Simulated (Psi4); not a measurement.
# SO2F2 (sulfuryl fluoride): BHLYP/6-311+G(d,p)

Aim: the vertical electron affinity of SO2F2 (sulfuryl fluoride) at BHLYP/6-311+G**, from 2 runs. 

Program for the calculation: Psi4 1.11.

**Experimental background.**

NIST CCCBDB quotes, for the gas: dipole moment 1.12 D.

How close the calculation comes is told below.

### Step 1. The structure to begin with

SO2F2: 5 atoms, total charge 0, spin state singlet. As SMILES, `O=S(=O)(F)F`. The coordinates come from a PBE0-D4/def2-TZVP relaxation.

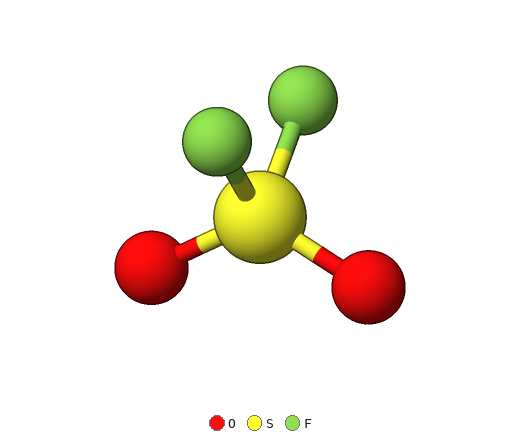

The structure, seen from a chosen angle (oxygen red, sulfur yellow, fluorine green).

### Step 2. Energy and gradient at BHLYP/6-311+G(d,p)

calc.dat reads:

```
memory 1600 mb

molecule {
  0 1
  O     -0.388200    -0.151100     1.421700
  S      0.070900    -0.096900     0.095900
  O      1.129600    -0.862200    -0.418700
  F     -1.140900    -0.267600    -0.837400
  F      0.328600     1.377800    -0.261400
  units angstrom
  symmetry c1
}

set basis 6-311+G**
set puream true
set e_convergence 1e-09
set d_convergence 1e-08
set scf_type pk
set dft_radial_points 99
set dft_spherical_points 590

energy_value, wavefunction = gradient("bhhlyp", return_wfn=True)
oeprop(wavefunction, "MULLIKEN_CHARGES", "DIPOLE", "WIBERG_LOWDIN_INDICES", title="BHHLYP")
```

Started as:

```console
$ psi4 calc.dat calc.out -n 1
```

calc.out:

```text
[...]
  Running in c1 symmetry.
[...]
  Nuclear repulsion =  291.836081150759412
[...]
  Multiplicity = 1
[...]
  Nalpha       = 25
  Nbeta        = 25
[...]
    Number of basis functions: 118
[...]
   @RKS iter   1:  -747.90597967323458    7.51788e-01   7.93020e-03 ADIIS/DIIS
[...]
   @RKS iter  11:  -748.19537560641538   -4.52474e-11   7.70508e-09 DIIS
[...]
    Orbital Energies [Eh]
    ---------------------
    Doubly Occupied:
       1A    -90.411092     2A    -25.418746     3A    -25.418725
       4A    -19.759906     5A    -19.759885     6A     -8.667262
       7A     -6.527516     8A     -6.526526     9A     -6.523840
      10A     -1.554025    11A     -1.478330    12A     -1.331750
      13A     -1.259734    14A     -0.859694    15A     -0.768413
      16A     -0.701933    17A     -0.693613    18A     -0.640746
      19A     -0.639432    20A     -0.609820    21A     -0.581385
      22A     -0.531139    23A     -0.519957    24A     -0.475251
      25A     -0.459712
[...]
  @RKS Final Energy:  -748.19537560641538
   => Energetics <=
    Nuclear Repulsion Energy =            291.8360811507594121
    One-Electron Energy =               -1612.1616554051799994
    Two-Electron Energy =                 605.1097843077342304
    DFT Exchange-Correlation Energy =     -32.9795856597289898
    Empirical Dispersion Energy =           0.0000000000000000
    VV10 Nonlocal Energy =                  0.0000000000000000
    Total Energy =                       -748.1953756064153822
[...]
  -Total Gradient:
     Atom            X                  Y                   Z
    ------   -----------------  -----------------  -----------------
       1        0.000853469923    -0.000776730509     0.000013794563
       2       -0.007824272229     0.010690611550    -0.010671795017
       3       -0.000072577186    -0.000324155991     0.001127677162
       4        0.008363982665     0.000604956724     0.006678501316
       5       -0.001309774321    -0.010209043601     0.002864152966
[...]
 Multipole Moments:
 ------------------------------------------------------------------------------------
     Multipole            Electronic (a.u.)      Nuclear  (a.u.)        Total (a.u.)
 ------------------------------------------------------------------------------------
 L = 1.  Multiply by 2.5417464519 to convert [e a0] to [Debye]
 Dipole X            :         -0.9264995            0.7479968           -0.1785026
 Dipole Y            :          1.2662127           -1.0223140            0.2438987
 Dipole Z            :         -1.2534973            1.0118444           -0.2416529
 Magnitude           :                                                    0.3869701
[...]
  Mulliken Charges: (a.u.)
   Center  Symbol    Alpha    Beta     Spin     Total
       1     O     4.12197  4.12197  0.00000 -0.24395
       2     S     7.63051  7.63051  0.00000  0.73897
       3     O     4.12193  4.12193  0.00000 -0.24386
       4     F     4.56278  4.56278  0.00000 -0.12556
       5     F     4.56280  4.56280  0.00000 -0.12560
   Total alpha = 25.00000, Total beta = 25.00000, Total charge =  0.00000
  Wiberg Bond Indices using Orthogonal Lowdin Orbitals:
[...]
```

Run time: 17 s. Hardware: 1 thread of AMD EPYC 9R45 (Zen 5), shared host; peak memory 0.69 GiB.

### Step 3. The doublet anion, same level

f2o2s.inp reads:

```
memory 1600 mb

molecule m {
  -1 2
  O
  S 1 1.404085
  O 2 1.404045 1 124.86098
  F 2 1.539041 3 108.11909 1 -128.79758
  F 2 1.539095 3 108.11494 4 -102.40338
  units angstrom
  symmetry c1
  no_reorient
  no_com
}

set reference uks
set puream true
set e_convergence 1e-09
set d_convergence 1e-08
set scf_type pk
set dft_radial_points 99
set dft_spherical_points 590
set maxiter 200

e, wfn = gradient('bhhlyp/6-311+G**', return_wfn=True)
oeprop(wfn, 'LOWDIN_CHARGES', 'QUADRUPOLE', 'WIBERG_LOWDIN_INDICES', title='BHHLYP')
```

Started as:

```console
$ psi4 f2o2s.inp f2o2s.out -n 1
```

f2o2s.out, cut to the lines that bear on the results:

```text
[...]
  Running in c1 symmetry.
[...]
  Nuclear repulsion =  291.836095137060738
[...]
  Multiplicity = 2
[...]
  Nalpha       = 26
  Nbeta        = 25
[...]
    Number of basis functions: 118
[...]
   @UKS iter   1:  -747.81598789050418    8.41781e-01   8.29393e-03 DIIS/ADIIS
[...]
   @UKS iter  16:  -748.15923256413316   -4.43379e-12   4.01647e-09 DIIS
[...]
   @S^2 Observed:                7.507084909E-01
[...]
  @UKS Final Energy:  -748.15923256413316
   => Energetics <=
    Nuclear Repulsion Energy =            291.8360951370607381
    One-Electron Energy =               -1622.0272503349692670
    Two-Electron Energy =                 615.1047739161881509
    DFT Exchange-Correlation Energy =     -33.0728512824128131
    Empirical Dispersion Energy =           0.0000000000000000
    VV10 Nonlocal Energy =                  0.0000000000000000
    Total Energy =                       -748.1592325641331627
[...]
  -Total Gradient:
     Atom            X                  Y                   Z
    ------   -----------------  -----------------  -----------------
       1        0.000000930753     0.000758340706     0.030122668261
       2        0.000026768800     0.034217290708     0.017928072208
       3       -0.000007635739     0.025192403817    -0.016631362209
       4       -0.035849019703    -0.030098878818    -0.015719362484
       5        0.035829228471    -0.030089091971    -0.015708610001
[...]
 Multipole Moments:
 ------------------------------------------------------------------------------------
     Multipole            Electronic (a.u.)      Nuclear  (a.u.)        Total (a.u.)
 ------------------------------------------------------------------------------------
 L = 1.  Multiply by 2.5417464519 to convert [e a0] to [Debye]
 Dipole X            :         -0.0000869            0.0000261           -0.0000608
 Dipole Y            :          1.6765211           -1.4371781            0.2393430
 Dipole Z            :          0.8752054           -0.7503155            0.1248899
 Magnitude           :                                                    0.2699677
 L = 2.  Multiply by 1.3450342976 to convert [e a0^2] to [Debye ang]
 Quadrupole XX       :       -119.4906878           83.5395993          -35.9510886
 Quadrupole XY       :          0.0004449           -0.0001388            0.0003061
[...]
```

It took 31 s on 1 thread of AMD EPYC 9R45 (Zen 5), shared host; peak memory 0.7 GiB.

### Step 4. What came out

Level: BHLYP/6-311+G**.

| quantity | value |
| --- | --- |
| singlet SO2F2: total energy | -748.19538 Eh |
| singlet SO2F2: dipole moment | 0.98 D |
| singlet SO2F2: HOMO energy | -12.51 eV |
| singlet SO2F2: LUMO energy | 0.02 eV |
| singlet SO2F2: HOMO–LUMO gap | 12.53 eV |
| singlet SO2F2: largest force on an atom | 0.875 eV/Å |
| doublet anion: total energy | -748.15923 Eh |
| doublet anion: HOMO energy (highest over α and β) | 1.93 eV |
| doublet anion: LUMO energy (lowest over α and β) | 4.08 eV |
| doublet anion: ⟨S²⟩ | 0.751 |
| doublet anion: largest force on an atom | 2.539 eV/Å |
| vertical electron affinity (to the doublet anion) | -0.984 eV |

**Reading.** The anion lies 0.98 eV (94.9 kJ/mol) above the neutral: the electron isn't bound at this level, and such a value depends on the basis. The largest force (singlet SO2F2) is 0.87 eV/Å: the shape isn't a stationary point for this species at this level. Mulliken charges (singlet SO2F2) run from -0.24 on O1 to +0.74 on S2; in a basis this large or diffuse they mean little. At BHLYP/6-311+G**: Experiment gives 1.12 D for the dipole moment (NIST CCCBDB), so the computed value is 0.14 D (12 %) too low. The HOMO (doublet anion) lies at positive energy, 1.93 eV; only total energies tell whether the electron is bound.
